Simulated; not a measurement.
**Single-point calculation, with input and output: Ge2Sb2Te5 (charge −1)**

Ge2Sb2Te5 (P-3m1, 9 atoms in the cell, total charge −1), computed with DFT PBE, scalar-relativistic, plane waves, PAW, no spin polarisation.

The structure derives from a Materials Project entry. Figures and captions count atoms from 1; the log counts them from 0 in places.

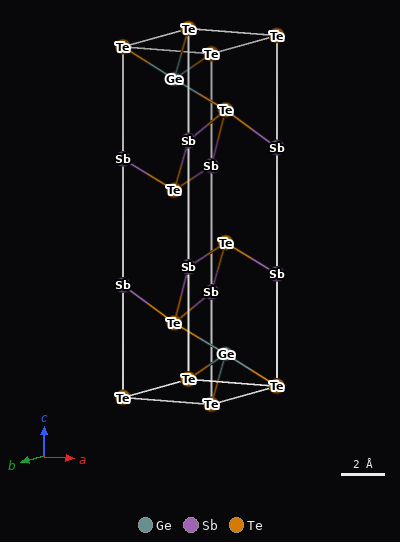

*The structure as given in the input (ball-and-stick view of the cell of the calculation, seen at an oblique angle).*

Near neighbours in the crystal (not all of them lie inside the picture): Ge has 6 Te at 3.00 to 3.04 Å; Sb has 6 Te at 3.01 to 3.20 Å; Te has 6 Ge at 3.04 Å; Te has 3 Ge at 3.00 Å and 3 Sb at 3.20 Å; Te has 3 Sb at 3.01 Å.

## Key numbers

| quantity | value |
| --- | --- |
| outcome | converged |
| space group (tolerance 0.01 Å) | P-3m1 (164) |
| electrons treated | 139 |
| free energy | −56450.0083 eV |
| Fermi energy | 9.773 eV |
| gap on the k-point mesh | none (metallic) |
| pressure | 0.87 GPa |
| largest force (length of the vector) | 0.155 eV/Å |
| hardware | 2 threads of Arm Neoverse N1, 98 GiB of memory available, shared host |
| wall time | 81 s (CPU time 2.7 min) |
| peak memory | 0.97 GiB |

## Input
```yaml
crystal:
  lattice:
    - [4.2940644248, 0.0, 0.0]
    - [-2.1470322124, 3.7187688774, 0.0]
    - [0.0, 0.0, 17.101346]
  atoms:
    - { symbol: Ge, position: [0.33333333, 0.66666667, 0.897105] }
    - { symbol: Ge, position: [0.66666667, 0.33333333, 0.102895] }
    - { symbol: Sb, position: [0.0, 0.0, 0.679932] }
    - { symbol: Sb, position: [0.0, 0.0, 0.320068] }
    - { symbol: Te, position: [0.0, 0.0, 0.0] }
    - { symbol: Te, position: [0.66666667, 0.33333333, 0.798458] }
    - { symbol: Te, position: [0.33333333, 0.66666667, 0.201542] }
    - { symbol: Te, position: [0.33333333, 0.66666667, 0.580108] }
    - { symbol: Te, position: [0.66666667, 0.33333333, 0.419892] }
total_charge: -1.0
basis:
  ecutwfc: 500
  fft_grid_basis: typed
kpoints:
  mp_grid: { grid: [9, 9, 2] }
hamiltonian:
  xc: pbe
  pseudopotentials: { kind: paw }
scf:
  occupations: { method: gaussian, width: 0.05 }
output:
  forces: true
  stress: true
  eigenvalues: true
  bader: true
  write_density: true
  volumetric_format: npy
```

Command:
```bash
dft run input.yaml --threads 2 --pin off --max-ram 4096MiB --backend cpu --events-out ev --progress --plain --runs-dir out
```

## Log
```
Engine: dft, aarch64-unknown-linux-gnu
Pseudopotentials: kind: paw
Pseudopotential: Ge, paw, valence charge 14, recommended cutoff 420 eV (normal), Ge.paw
Pseudopotential: Sb, paw, valence charge 15, recommended cutoff 420 eV (normal), Sb.paw
Pseudopotential: Te, paw, valence charge 16, recommended cutoff 420 eV (normal), Te.paw
Functional definition: PBE
  parameter kappa = 0.804
  parameter beta = 0.06672455060314922
  exchange = pbe_x(kappa = kappa, mu = beta*pi^2/3)
  correlation = pbe_c(beta = beta)
Crystal: 9 atoms, lattice volume = 273.085 Å³
Basis set: ecut = 500 eV, 6897 PW (Γ), exchange–correlation on 64×64×250 points (8 copies of the dense FFT grid, shifted against one another)
Bands: 84, of which v1, the nominal top of the filled ones, is band 70 counted from 1 (69 counted from 0)
Symmetry: 12 space group operations
Space group: P-3m1 (ITA 164), of the structure as read, at distance tolerance 6.5e-5 Å
k-points: 24 of 162
Non-local potential: Ge, projectors of the file, l = 0: 2, l = 1: 2, l = 2: 3, l = 3: 1
Non-local potential: Sb, projectors of the file, l = 0: 2, l = 1: 2, l = 2: 2, l = 3: 2
Non-local potential: Te, projectors of the file, l = 0: 2, l = 1: 2, l = 2: 2, l = 3: 2
PAW form: soft (Blöchl's): semilocal exchange-correlation on the pseudo side does not see the compensation charge
PAW one-centre angular grid: Ge, 590 points (default); XC on 64 Gauss nodes
PAW one-centre angular grid: Sb, 590 points (default); XC on 64 Gauss nodes
PAW one-centre angular grid: Te, 590 points (default); XC on 64 Gauss nodes
Initial density: superposition of atomic densities (neutral atoms scaled as one to the charged cell's electrons: chi_scale 0, normalization atom), corrected by the library's trained network
Initial wavefunctions: pseudopotential atomic-orbital guess
Functional: x = pbe(κ = 0.804, μ = 0.2195149727645171), c = pbe(β = 0.06672455060314922)
SCF iter   1: F=—  HF=-56450.673626 eV  |F-HF|=—  |Δ(HF+E_count)|=         —  Δρ=1.93e-2  dr2=5.22e0  ethr=1.77e-3  ⟨swp⟩=6.6  Hψ=7893  notcnv=0  defer=29
preconditioner: auto → LDOS  [metal: Δε(μ)=0.022 eV  Ē_g=8.360 eV  σ=0.050 eV  W_gap=0.24  n_scr=66 (ndim 8)  ℏωp=15.7 eV  f_vac=0.012  D(μ)=5.84/eV (n_scr^D=40)  β→1.0]
SCF iter   2: F=—  HF=-56450.161112 eV  |F-HF|=—  |Δ(HF+E_count)|=   5.13e-1  Δρ=1.01e-2  dr2=2.64e-1  ethr=1.77e-3  ⟨swp⟩=3.0  Hψ=5661  notcnv=0  defer=156
preconditioner: auto → Kerker (q_TF=auto, 2.438 Å⁻¹)  [metal: Δε(μ)=0.028 eV  Ē_g=8.363 eV  σ=0.050 eV  W_gap=0.29  n_scr=66 (ndim 8)  ℏωp=15.7 eV  f_vac=0.009  D(μ)=4.52/eV (n_scr^D=26)  β→0.5]
SCF iter   3: F=—  HF=-56450.017724 eV  |F-HF|=—  |Δ(HF+E_count)|=   1.43e-1  Δρ=2.08e-3  dr2=1.48e-1  ethr=1.90e-4  ⟨swp⟩=3.0  Hψ=3874  notcnv=0  defer=156
SCF iter   4: F=—  HF=-56450.010654 eV  |F-HF|=—  |Δ(HF+E_count)|=   7.07e-3  Δρ=1.12e-3  dr2=2.86e-2  ethr=1.06e-4  ⟨swp⟩=1.2  Hψ=1864  notcnv=0  defer=156
SCF iter   5: F=—  HF=-56450.008645 eV  |F-HF|=—  |Δ(HF+E_count)|=   2.01e-3  Δρ=5.26e-4  dr2=6.02e-3  ethr=2.06e-5  ⟨swp⟩=2.0  Hψ=2100  notcnv=0  defer=132
automatic band count: iteration 5 solves 83 bands in place of 84: the levels show a gap, and the empty bands left out lie too high to hold charge; the band table lists the bands solved (type scf.n_extra_bands for more)
SCF iter   6: F=—  HF=-56450.008314 eV  |F-HF|=—  |Δ(HF+E_count)|=   3.31e-4  Δρ=2.10e-4  dr2=7.74e-4  ethr=4.33e-6  ⟨swp⟩=1.2  Hψ=1865  notcnv=0  defer=132
SCF iter   7: F=—  HF=-56450.008338 eV  |F-HF|=—  |Δ(HF+E_count)|=   2.41e-5  Δρ=6.64e-5  dr2=4.02e-5  ethr=5.57e-7  ⟨swp⟩=2.0  Hψ=2402  notcnv=0  defer=132
SCF iter   8: F=—  HF=-56450.008337 eV  |F-HF|=—  |Δ(HF+E_count)|=   1.17e-6  Δρ=2.49e-5  dr2=3.85e-6  ethr=2.89e-8  ⟨swp⟩=2.0  Hψ=2542  notcnv=0  defer=132
SCF iter   9: F=—  HF=-56450.008339 eV  |F-HF|=—  |Δ(HF+E_count)|=   1.81e-6  Δρ=1.06e-5  dr2=8.57e-7  ethr=2.77e-9  ⟨swp⟩=2.0  Hψ=3062  notcnv=0  defer=132
SCF iter  10: F=—  HF=-56450.008339 eV  |F-HF|=—  |Δ(HF+E_count)|=   3.02e-7  Δρ=4.03e-6  dr2=1.10e-7  ethr=6.16e-10  ⟨swp⟩=2.0  Hψ=2417  notcnv=0  defer=132
SCF iter  11: F=-56450.008339 eV  HF=-56450.008339 eV  |F-HF|=4.46e-9  |Δ(HF+E_count)|=   5.30e-8  Δρ=1.39e-6  dr2=1.82e-8  ethr=7.19e-11  ⟨swp⟩=11.7  Hψ=9507  notcnv=0
SCF 1 converged in 11 iterations: F = -56450.008339 eV  dr2 = 1.82e-8
  greatest PAW one-centre occupation: 0.998 electrons in one spin orbital (limit 2), on the Ge atom at site 1 (counted from 0), in its partial waves of l = 2
```

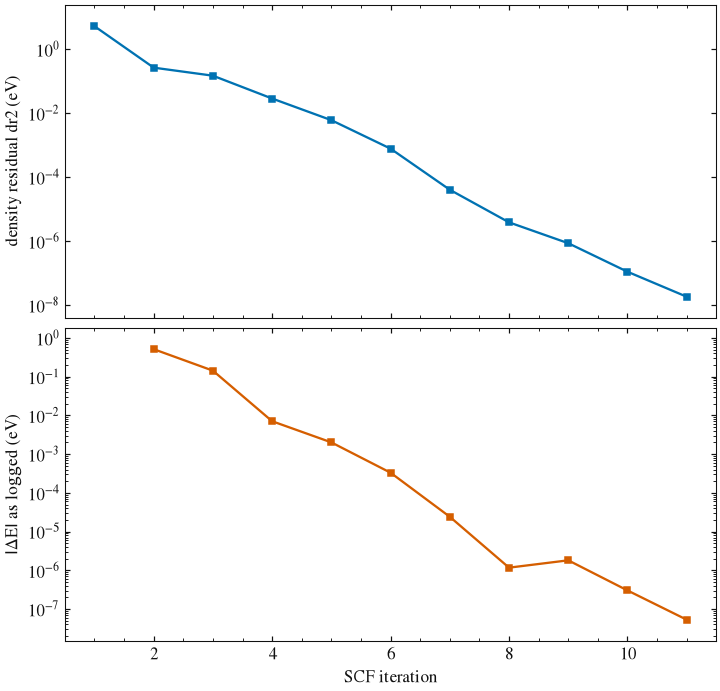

*Convergence of the self-consistent field: density residual dr2 and size of the energy change against the SCF iteration.*

The residual falls at every step.

```
SCF converged after 11 iterations
Free energy (F): -56450.008339 eV
Harris-Foulkes:  -56450.008339 eV  (|F-HF|=4.46e-9)
Internal energy: -56450.002583 eV  (E = F + TS)
E sigma→0 (E₀):  -56450.005461 eV
Entropy (-TS):   -0.005756 eV (-0.640 meV/atom)
Fermi energy:    9.773225 eV
--- Per-component energies (eV) ---
  E_band       = -1925.130501
  E_kinetic    = 1543.798628
  E_local      = -14576.651320  (includes V_loc(G=0)·N_el)
  E_nonlocal   = 0.124234
  E_hartree    = 7724.829546
  E_xc         = -1057.496298
  E_vxc        = -852.133731  (∫ρ·V_xc dr)
  E_paw        = -36488.973016  (= ΣΔE_a)
  E_vpaw       = -3489.928242  (= ΣTr[D̂ρ^β])
  E_aug_tail   = -0.000154  (compensation charges beyond the density's cutoff)
  E_ewald      = -13595.634202
  E_smearing   = -0.005756  (= −TS)
  E_closure    = 0.000000  (closes the sum)
  E_deformation_potential = -13.992226  (in the stress; not in F)
  Σ components = -56450.008339   (vs F -56450.008339, Δ=0.00e0)
--- Forces (eV/Å), atoms counted from 1 ---
  atom   1  Ge     0.00000000     0.00000000     0.06569330
  atom   2  Ge     0.00000000    -0.00000000    -0.06569330
  atom   3  Sb     0.00000000     0.00000000     0.15483514
  atom   4  Sb     0.00000000    -0.00000000    -0.15483514
  atom   5  Te     0.00000000     0.00000000     0.00000000
  atom   6  Te    -0.00000000    -0.00000000     0.10162145
  atom   7  Te     0.00000000     0.00000000    -0.10162145
  atom   8  Te    -0.00000000    -0.00000000    -0.12151701
  atom   9  Te    -0.00000000     0.00000000     0.12151701
  max |Σ_I F_I| component: 2.78e-17 eV/Å
--- Stress (GPa, compression-positive) ---
        1.240086       0.000000      -0.000000
        0.000000       1.240086       0.000000
       -0.000000       0.000000       0.115836
  P = ⅓ Tr σ = 0.8653 GPa (8.653 kbar)
--- Band table (eV; the first three rows and the last of 24) ---
  k-point 0: bands = ["-27.8997", "-27.8997", "-27.8978", "-27.8978", "-27.8934", "-27.8934", "-27.8910", "-27.8904", "-27.8904", "-27.8899", "-27.7586", "-27.7586", "-27.7539", "-27.7539", "-27.7539", "-27.7539", "-27.7392", "-27.7392", "-27.7392", "-27.7392", "-27.6498", "-27.6498", "-27.6488", "-27.6486", "-27.6486", "-20.3663", "-20.3663", "-20.3663", "-20.3663", "-20.3627", "-20.3627", "-20.3610", "-20.3610", "-20.3610", "-20.3610", "-15.6419", "-15.6419", "-15.6416", "-15.6416", "-15.6414", "-15.6412", "-15.6348", "-15.6348", "-15.6346", "-15.6346", "-3.9767", "-3.6974", "-3.3885", "-2.5951", "-2.3119", "0.5526", "0.6202", "2.2833", "3.3187", "6.4669", "7.0724", "7.0724", "7.1987", "7.1987", "7.2255", "7.5395", "7.5395", "7.5758", "7.5758", "7.8647", "7.8647", "8.0291", "8.3221", "9.1697", "9.4573", "9.4573", "9.4720", "10.1014", "10.1014", "10.1571", "10.6621", "10.6621", "10.8002", "11.8619", "11.9239", "11.9239", "13.9703", "13.9993"]
  k-point 1: bands = ["-27.8997", "-27.8997", "-27.8978", "-27.8978", "-27.8934", "-27.8934", "-27.8910", "-27.8904", "-27.8904", "-27.8899", "-27.7586", "-27.7586", "-27.7539", "-27.7539", "-27.7539", "-27.7539", "-27.7392", "-27.7392", "-27.7392", "-27.7392", "-27.6498", "-27.6498", "-27.6488", "-27.6486", "-27.6486", "-20.3663", "-20.3663", "-20.3663", "-20.3663", "-20.3627", "-20.3627", "-20.3610", "-20.3610", "-20.3610", "-20.3610", "-15.6419", "-15.6419", "-15.6416", "-15.6416", "-15.6414", "-15.6412", "-15.6348", "-15.6348", "-15.6346", "-15.6346", "-3.9235", "-3.8284", "-3.1637", "-2.8967", "-2.1263", "0.1642", "1.1938", "1.9395", "3.4780", "6.3273", "7.0751", "7.0751", "7.1944", "7.1944", "7.4836", "7.4836", "7.5255", "7.7118", "7.7118", "7.7413", "7.7753", "7.7753", "8.4572", "9.0272", "9.6790", "9.6790", "9.7325", "9.7517", "9.7517", "9.9430", "10.8622", "10.8755", "10.8755", "11.8325", "11.8325", "11.8713", "13.9261", "14.0780"]
  k-point 2: bands = ["-27.8996", "-27.8996", "-27.8977", "-27.8975", "-27.8935", "-27.8935", "-27.8909", "-27.8908", "-27.8903", "-27.8895", "-27.7585", "-27.7585", "-27.7540", "-27.7540", "-27.7540", "-27.7540", "-27.7392", "-27.7392", "-27.7390", "-27.7390", "-27.6498", "-27.6497", "-27.6487", "-27.6486", "-27.6486", "-20.3664", "-20.3664", "-20.3657", "-20.3657", "-20.3625", "-20.3624", "-20.3613", "-20.3613", "-20.3611", "-20.3611", "-15.6424", "-15.6420", "-15.6418", "-15.6415", "-15.6413", "-15.6411", "-15.6348", "-15.6346", "-15.6345", "-15.6343", "-3.8680", "-3.5910", "-3.2891", "-2.5161", "-2.2452", "0.5804", "0.6220", "2.1148", "3.0678", "5.9324", "6.2881", "6.4427", "6.7483", "6.7932", "6.8334", "7.0154", "7.3361", "7.5270", "7.5463", "8.0131", "8.0168", "8.1379", "8.4174", "8.8622", "9.7348", "9.8141", "9.9443", "9.9733", "10.2563", "10.5902", "11.0332", "11.0690", "11.2754", "12.0082", "12.0326", "12.2931", "13.5074", "13.8769"]
  k-point 23: bands = ["-27.8991", "-27.8974", "-27.8974", "-27.8961", "-27.8950", "-27.8932", "-27.8932", "-27.8897", "-27.8889", "-27.8889", "-27.7577", "-27.7577", "-27.7544", "-27.7544", "-27.7543", "-27.7543", "-27.7383", "-27.7383", "-27.7382", "-27.7382", "-27.6495", "-27.6495", "-27.6483", "-27.6483", "-27.6479", "-20.3655", "-20.3655", "-20.3640", "-20.3640", "-20.3625", "-20.3625", "-20.3624", "-20.3624", "-20.3601", "-20.3601", "-15.6442", "-15.6433", "-15.6433", "-15.6420", "-15.6399", "-15.6399", "-15.6338", "-15.6336", "-15.6336", "-15.6334", "-1.9601", "-1.9601", "-1.8768", "-1.8768", "-1.7367", "-0.4791", "-0.4425", "0.7747", "0.7747", "4.1111", "4.1111", "4.2246", "4.7835", "4.9445", "4.9445", "5.3138", "5.3138", "5.5871", "7.0423", "7.0423", "7.4455", "7.7883", "7.7883", "7.8591", "10.7197", "10.7197", "10.8777", "10.8777", "10.9368", "10.9929", "13.0308", "13.0308", "13.1553", "14.0408", "14.0408", "14.2285", "14.4615", "14.7976"]
--- Bader charges: 9 sites ---
  site symbol  charge [e]  shift [e]
     0     Ge      0.2848     0.0000
     1     Ge      0.2848     0.0000
     2     Sb      0.3681     0.0000
     3     Sb      0.3681     0.0000
     4     Te     -0.4935     0.0000
     5     Te     -0.5011     0.0000
     6     Te     -0.5011     0.0000
     7     Te     -0.4050     0.0000
     8     Te     -0.4050     0.0000
  estimated error of the sums over rays = 2.5e-4 e
```

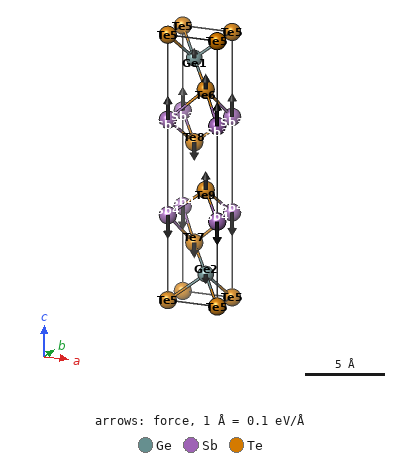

*Forces on the atoms as black arrows (ball-and-stick view of the cell of the calculation, seen slightly off an axis; atoms are numbered from 1 in the order of the input).*

The largest act on Sb3, Sb4 (0.15 eV/Å); Te8, Te9 (0.12 eV/Å); Te6, Te7 (0.10 eV/Å); Ge1, Ge2 (0.07 eV/Å). The geometry is not a stationary point of this energy.
